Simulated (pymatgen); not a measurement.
# EuZn₂As₂: X-ray powder diffraction

EuZn₂As₂ is trigonal, space group P3̄m1 (No. 164). What is shown is a simulation from the crystal structure: Mo Kα radiation (0.7107 Å), from 2° to 35°, kinematic theory, the atoms at rest. Lines under 1 % of the strongest are left out.

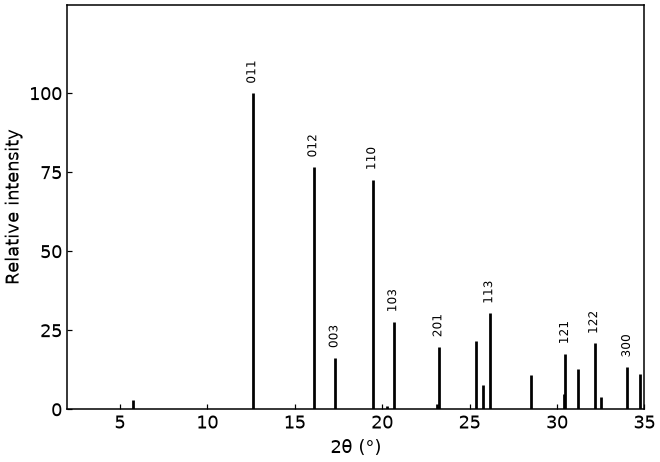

## Questions

1. What d belongs to the highest line, at 2θ = 12.59°?
2. Where would the line at 26.15° stand with Co Kα radiation (1.79026 Å)?
3. (110) stands at 19.45° and (003) at 17.30°. What are a and c of this trigonal cell?

## Answers

1. d = λ / (2 sin θ) = 0.7107 / (2 × sin 6.295°) = 3.241 Å; the planes are (011).
2. The spacing stays at 1.571 Å, so sin θ = 1.79026 / (2 × 1.571) = 0.5698 and 2θ = 69.5°.
3. (110) gives a = d√(4(h² + hk + k²)/3) = 2.103 × 2.000 = 4.21 Å; (003) gives c = 3d = 3 × 2.362 = 7.09 Å.

Measured cost: 1.1 s on 1 thread of Intel Xeon 6975P-C (Granite Rapids), shared host (pymatgen, X-ray powder pattern, EuZn2As2).
